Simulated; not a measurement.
# RuGe+ (doublet): correlated methods under varied settings

What do other methods and options give for RuGe+ (doublet) at this geometry, and how long do they take?

The runs use an electronic-structure code, Gaussian basis; the settings change from run to run.

11 further runs of the same task are left out: 4 that didn't finish, 7 set aside as unsound or not needed. Runs told in other sessions of the task aren't counted.

## 1. What is computed

The geometry is a PBE0/def2-TZVP stationary point (not a proven minimum) of the parent state, kept for this charge and spin. No spin-orbit coupling is included. Elements past krypton take def2 core potentials. The filled d shell of Ge may be among the frozen orbitals whatever the setting's name suggests.

2 atoms, charge 1, spin multiplicity 2.

Atoms are counted from 1 here; the program's logs count them from 0.

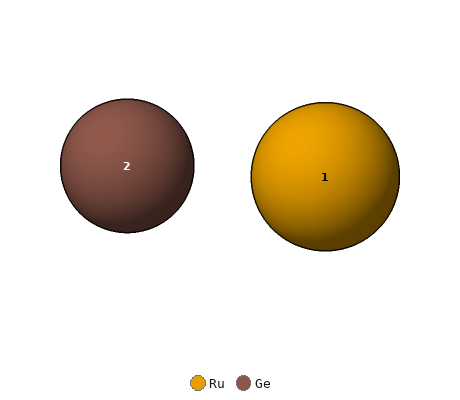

The geometry (ruthenium amber, germanium brown); atoms are numbered from 1 in the order of the file.

Geometry (Å):

```xyz
2

Ru    0.00000    0.00000    0.00000
Ge    0.00000    0.00000    2.12980
```

## 2. CISD/def2-SVP

Contents of in.yaml:

```yaml
crystal:
  periodic: [false, false, false]
  atoms:
    - {symbol: Ru, position_ang: [0.000000, 0.000000, 0.000000]}
    - {symbol: Ge, position_ang: [0.000000, 0.000000, 2.129800]}
basis:
  gaussian: {orbitals: def2-SVP, fitting: {mean_field: def2-universal-jkfit}}
total_charge: 1
magnetization: {spin_polarized: false, initial_magnetization: 1}
correlation: {active_space: {ras: {orbitals: [5, 1, 39], electrons: 11, max_holes: 2, max_particles: 2}, fixed_orbitals: true}}
```

On the command line:

```
dft run in.yaml --threads 1 --pin off --events-out ev --progress --plain --max-ram 2393MiB
```

Output:

```text
Functional definition: HF
  name "HF"
  cite "Fock, Z. Phys. 61, 126 (1930) doi:10.1007/BF01340294"
  parent pbe
  exchange = exact_x
  correlation = 0
521 factors; integrals over basis functions are off by at most 4.0e-2 eV
mean field evaluation 1: about -58985.3144 eV, gradient 9.2e1 eV
mean field evaluation 2: about -58711.7767 eV, gradient 2.3e2 eV
mean field evaluation 4: about -59015.5494 eV, gradient 7.0e0 eV
mean field evaluation 8: about -59015.8178 eV, gradient 8.6e-1 eV
mean field evaluation 16: about -59017.9135 eV, gradient 1.9e-1 eV
mean field evaluation 32: about -59015.4745 eV, gradient 9.2e-3 eV
mean field evaluation 64: about -59015.5952 eV, gradient 1.2e0 eV
mean field evaluation 96: about -59016.0757 eV, gradient 3.9e0 eV
mean field evaluation 128: about -59017.1315 eV, gradient 2.4e-2 eV
mean field evaluation 160: about -59017.2114 eV, gradient 3.2e0 eV
mean field evaluation 192: about -59015.8164 eV, gradient 6.4e-4 eV
mean field -59017.91374211 eV, -2168.8683262437 hartree, gradient 1.4e-6 eV, S^2 0.750000; 15 other end points of the search recorded, 0 dependent functions left out
reference -59017.91374211 eV, -2168.8683262437 hartree; 24, 23 occupied and 39, 40 virtual orbitals, 521 factors
state -59024.94831610 eV, -2169.1268420696 hartree
Total energy: -59024.94831610 eV, -2169.1268420696 hartree
```

Wall time 20 s (1 thread of Arm Neoverse V1, shared host).

From the report: 24,937 determinants.

## 3. CISD/def2-SVP

in.yaml, as its differences from that of step 2:

```diff
@@ -6,3 +6,3 @@
 basis:
-  gaussian: {orbitals: def2-SVP, fitting: {mean_field: def2-universal-jkfit}}
+  gaussian: {orbitals: def2-SVP}
 total_charge: 1
@@ -10 +10,2 @@
 correlation: {active_space: {ras: {orbitals: [5, 1, 39], electrons: 11, max_holes: 2, max_particles: 2}, fixed_orbitals: true}}
+scf: {lower_state_search: off}
```

The command is unchanged.

Output, cut to the lines that bear on the results:

```text
Functional definition: HF
  name "HF"
  cite "Fock, Z. Phys. 61, 126 (1930) doi:10.1007/BF01340294"
  parent pbe
[...]
648 factors; integrals over basis functions are off by at most 6.3e-4 eV
[...]
mean field -59017.91449330 eV, -2168.8683538495 hartree, gradient 1.8e-6 eV, S^2 0.750000; 0 other end points of the search recorded, 0 dependent functions left out
reference -59017.91449330 eV, -2168.8683538495 hartree; 24, 23 occupied and 39, 40 virtual orbitals, 648 factors
state -59024.94917747 eV, -2169.1268737246 hartree
Total energy: -59024.94917747 eV, -2169.1268737246 hartree
Checks for a lower state left out: stability, starts, cluster_reference, orbital_swaps, neighbouring_geometries, increment
```

Wall time 4.7 s (1 thread of Arm Neoverse V1, shared host).

From the report: 49,963 determinants.

## 4. BCCD(T) on ROHF/def2-SVP

Contents of in.yaml:

```yaml
crystal:
  periodic: [false, false, false]
  atoms:
    - {symbol: Ru, position_ang: [0.000000, 0.000000, 0.000000]}
    - {symbol: Ge, position_ang: [0.000000, 0.000000, 2.129800]}
basis:
  gaussian: {orbitals: def2-SVP}
total_charge: 1
magnetization: {spin_polarized: false, initial_magnetization: 1}
correlation: {method: bccd_t, electrons: outside_noble_gas}
```

The command is unchanged.

Output, cut to the lines that bear on the results:

```text
Functional definition: HF
  name "HF"
  cite "Fock, Z. Phys. 61, 126 (1930) doi:10.1007/BF01340294"
  parent pbe
[...]
648 factors; integrals over basis functions are off by at most 6.3e-4 eV
[...]
mean field -59017.91449330 eV, -2168.8683538496 hartree, gradient 1.7e-6 eV, S^2 0.750000; 26 other end points of the search recorded, 0 dependent functions left out
[...]
determinant -59017.91449330 eV, -2168.8683538496 hartree, with singles and doubles -59026.03698130 eV, -2169.1668497778 hartree
determinant -59017.13228937 eV, -2168.8396083852 hartree, with singles and doubles -59024.39854431 eV, -2169.1066383290 hartree
determinant -59016.26598168 eV, -2168.8077721649 hartree, with singles and doubles -59023.08248647 eV, -2169.0582740954 hartree
determinant -59016.24893181 eV, -2168.8071455936 hartree, with singles and doubles -59024.11585074 eV, -2169.0962495319 hartree
[...]
determinant -59015.10158590 eV, -2168.7649814093 hartree, with singles and doubles -59021.64159850 eV, -2169.0053224392 hartree
determinant -59014.66639764 eV, -2168.7489885357 hartree, with singles and doubles -59021.14340413 eV, -2168.9870141341 hartree
unrestricted determinant -59019.45632713 eV, -2168.9250151977 hartree, S^2 2.3471
18 core orbitals not correlated: weight in the atoms' cores, before any rotation towards them, 0.999 or more for the frozen orbitals, at most 0.001 for the correlated occupied ones
reference -59017.91449330 eV, -2168.8683538496 hartree; 6, 5 occupied and 39, 40 virtual orbitals, 648 factors
second order -8.08395382 eV of doubles, -0.01269375 eV of singles
cycle   1  -7.67528453 eV  change    4.5e-1 eV  update   9.5e-2
[...]
cycle  19  -8.08198437 eV  change    7.9e-6 eV  update   7.9e-6
perturbative correction -0.69462840 eV, -0.0255271230 hartree
WARN: the results are in doubt because among natural orbitals full CI differs from the method by -0.114 eV
Total energy: -59026.69110607 eV, -2169.1908884199 hartree
In doubt: among natural orbitals full CI differs from the method by -0.114 eV
```

Wall time 69 s (1 thread of Arm Neoverse V1, shared host).

From the report: correlation -8.7766 eV; largest double amplitude 0.08. The program marks this result as in doubt; its last lines say why.

## 5. CCSD(T) on ROHF/def2-SVP

in.yaml, as its differences from that of step 4:

```diff
@@ -9,2 +9,4 @@
 magnetization: {spin_polarized: false, initial_magnetization: 1}
-correlation: {method: bccd_t, electrons: outside_noble_gas}
+correlation: {method: ccsd_t, electrons: outside_noble_gas}
+accuracy: high
+output: {forces: true}
```

Same command.

Output, cut to the lines that bear on the results:

```text
Functional definition: HF
  name "HF"
  cite "Fock, Z. Phys. 61, 126 (1930) doi:10.1007/BF01340294"
  parent pbe
[...]
1140 factors; integrals over basis functions are off by at most 4.3e-9 eV
[...]
mean field -59017.91467330 eV, -2168.8683604645 hartree, gradient 5.9e-8 eV, S^2 0.750000; 25 other end points of the search recorded, 0 dependent functions left out
[...]
determinant -59017.91467330 eV, -2168.8683604645 hartree, with singles and doubles -59026.03714412 eV, -2169.1668557614 hartree
determinant -59017.13247500 eV, -2168.8396152070 hartree, with singles and doubles -59024.39874497 eV, -2169.1066457030 hartree
determinant -59016.26617853 eV, -2168.8077793991 hartree, with singles and doubles -59023.08267135 eV, -2169.0582808897 hartree
determinant -59016.26011714 eV, -2168.8075566469 hartree, with singles and doubles -59023.07327089 eV, -2169.0579354292 hartree
[...]
determinant -59014.66655274 eV, -2168.7489942353 hartree, with singles and doubles -59021.14355363 eV, -2168.9870196280 hartree
unrestricted determinant -59019.45650406 eV, -2168.9250216999 hartree, S^2 2.3471
18 core orbitals not correlated: weight in the atoms' cores, before any rotation towards them, 0.999 or more for the frozen orbitals, at most 0.001 for the correlated occupied ones
reference -59017.91467330 eV, -2168.8683604645 hartree; 6, 5 occupied and 39, 40 virtual orbitals, 1140 factors
second order -8.08398450 eV of doubles, -0.01269371 eV of singles
cycle   1  -8.12776130 eV  change   -5.3e-3 eV  update   9.7e-3
[...]
cycle  33  -8.15586622 eV  change  -7.6e-10 eV  update  3.3e-10
perturbative correction -0.60208040 eV, -0.0221260467 hartree
[...]
Total energy: -59026.67261993 eV, -2169.1902090667 hartree
Atom 0 at     0.000000     0.000000     0.000000 Å, force    -0.000000     0.000000    -1.946549 eV/Å
Atom 1 at     0.000000     0.000000     2.129800 Å, force     0.000000    -0.000000     1.946549 eV/Å
Dipole moment:    -0.000000     0.000000    -0.291441 e Å
```

It took 1.9 min on 1 thread of Arm Neoverse V1, shared host; peak memory 0.34 GiB.

From the report: correlation -8.7579 eV; T1 0.106; largest double amplitude 0.08.

## 6. CCSD(T) on UHF/def2-SVP

in.yaml, as its differences from that of step 5:

```diff
@@ -8,5 +8,4 @@
 total_charge: 1
-magnetization: {spin_polarized: false, initial_magnetization: 1}
+magnetization: {spin_polarized: true, initial_magnetization: 1}
 correlation: {method: ccsd_t, electrons: outside_noble_gas}
 accuracy: high
-output: {forces: true}
```

The command is unchanged.

Output, cut to the lines that bear on the results:

```text
Functional definition: HF
  name "HF"
  cite "Fock, Z. Phys. 61, 126 (1930) doi:10.1007/BF01340294"
  parent pbe
[...]
1140 factors; integrals over basis functions are off by at most 4.3e-9 eV
[...]
mean field -59019.45650406 eV, -2168.9250216999 hartree, gradient 3.6e-8 eV, S^2 2.347092; 52 other end points of the search recorded, 0 dependent functions left out
determinant -59019.45650406 eV, -2168.9250216999 hartree, with singles and doubles -59026.02770229 eV, -2169.1665087805 hartree
determinant -59019.36212569 eV, -2168.9215533586 hartree, with singles and doubles -59026.14151234 eV, -2169.1706912227 hartree
determinant -59019.35333843 eV, -2168.9212304328 hartree, with singles and doubles -59026.15297992 eV, -2169.1711126484 hartree
determinant -59019.03345678 eV, -2168.9094749990 hartree, with singles and doubles -59025.51660471 eV, -2169.1477262908 hartree
[...]
determinant -59018.63276436 eV, -2168.8947498241 hartree, with singles and doubles -59026.11885627 eV, -2169.1698586276 hartree
determinant -59018.63050644 eV, -2168.8946668472 hartree, with singles and doubles -59026.12714235 eV, -2169.1701631353 hartree
[...]
18 core orbitals not correlated: weight in the atoms' cores, before any rotation towards them, 0.999 or more for the frozen orbitals, at most 0.001 for the correlated occupied ones
reference -59019.35333843 eV, -2168.9212304328 hartree; 6, 5 occupied and 39, 40 virtual orbitals, 1140 factors
second order -5.86974720 eV of doubles, -0.00000000 eV of singles
cycle   1  -6.87743961 eV  change    3.1e-6 eV  update   1.1e-5
[...]
cycle  31  -6.87742184 eV  change   7.3e-10 eV  update  2.4e-10
perturbative correction -0.38280503 eV, -0.0140678255 hartree
WARN: the results are in doubt because among natural orbitals full CI differs from the method by -0.130 eV
Total energy: -59026.61356531 eV, -2169.1880388493 hartree
In doubt: among natural orbitals full CI differs from the method by -0.130 eV
```

Wall time 3.6 min (1 thread of Arm Neoverse V1, shared host).

From the report: ⟨S²⟩ of the determinant 2.342 (pure doublet: 0.75); correlation -7.2602 eV; T1 0.112; largest double amplitude 0.08. The determinant of CCSD(T) (⟨S²⟩ 2.34) is far from a pure spin state, so its energy mixes those of several spin states; high orders of coupled cluster remove much of that, low ones don't. The program marks this result as in doubt; its last lines say why.

## 7. All runs side by side

 † marks a result that the program doubts.

```tsv
level	correlated	functions	energy (eV)	time
CISD/def2-SVP	outside noble gas	63	-59024.9483	20 s
CISD/def2-SVP	outside noble gas	63	-59024.9492	4.7 s
BCCD(T) on ROHF/def2-SVP †	outside noble gas	63	-59026.6911	69 s
CCSD(T) on ROHF/def2-SVP	outside noble gas	63	-59026.6726	1.9 min
CCSD(T) on UHF/def2-SVP †	outside noble gas	63	-59026.6136	3.6 min
```

## 8. What came out

| quantity | value |
| --- | --- |
| runs | 5 |
| quickest | CISD/def2-SVP, 4.7 s |
| slowest | CCSD(T) on UHF/def2-SVP †, 3.6 min |

What this shows: Total energies in different bases, with other cores or another treatment of relativity can't be set against each other. «valence» and «outside noble gas» are the program's key words; the logs give how many orbitals each freezes, and for Ga to Kr the 3d shell needn't follow the word's plain sense. CCSD(T) on UHF/def2-SVP † took 46 times as long as CISD/def2-SVP; the jobs differ in more than the method.
